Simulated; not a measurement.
# Valence spectra of NbAs from ultraviolet to X-rays

NbAs in the tetragonal space group I4₁md, a = 3.452 Å and c = 11.680 Å. Computed with PBE and spin–orbit coupling (a plane-wave cutoff of 420 eV and 14 × 14 × 14 k-points); the density of states was taken on 24 × 24 × 24 k-points. Each shell's density of states is weighted with its atomic cross section and its angular factor (linearly polarised light, analyser at 10°) and broadened (Gaussian of 0.45 eV, Lorentzian of 0.2 eV growing by 0.03 eV per eV of depth).

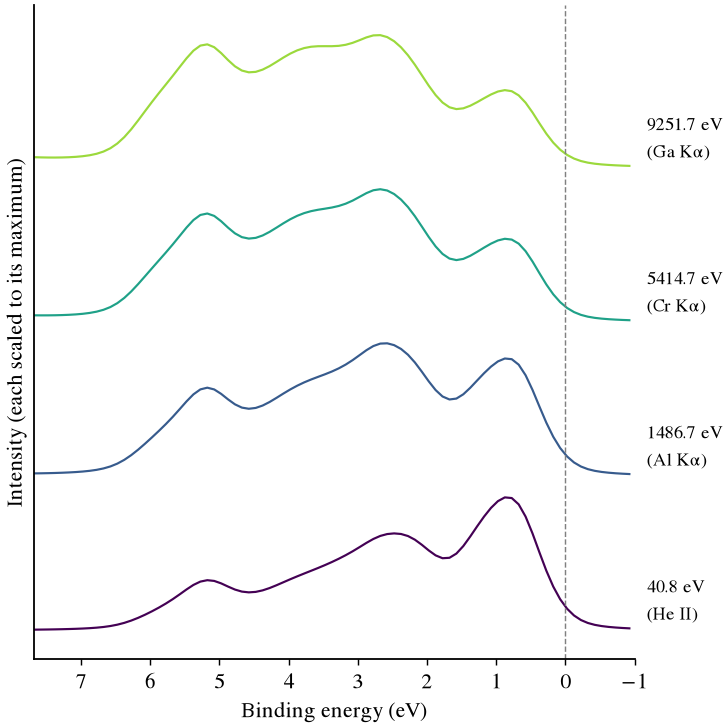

Shares of the plotted intensity:

| photon energy | Nb 4d (%) | As 4p (%) | As 4s (%) | Nb 5s (%) |
| --- | --- | --- | --- | --- |
| 40.8 eV (He II) | 92 | 7 | 0 | 0 |
| 1486.7 eV (Al Kα) | 54 | 41 | 3 | 2 |
| 5414.7 eV (Cr Kα) | 26 | 56 | 11 | 6 |
| 9251.7 eV (Ga Kα) | 17 | 54 | 17 | 11 |

As 4p gives 7 % of the plotted intensity at 40.8 eV and 54 % at 9251.7 eV. Another strong line lies outside the plot: As 4s at 11.1 eV (with 1486.7, 5414.7 and 9251.7 eV photons).

The levels are Kohn–Sham ones, so measured peaks can lie elsewhere, and satellites and background are missing.

Measured cost: 9.8 min on 2 threads of Intel Xeon Platinum 8488C (Sapphire Rapids), shared host (SCF, bands and DOS, PBE, spin-orbit, NbAs, 4 atoms, k-mesh 14×14×14, cutoff 420 eV, dense mesh 24×24×24).
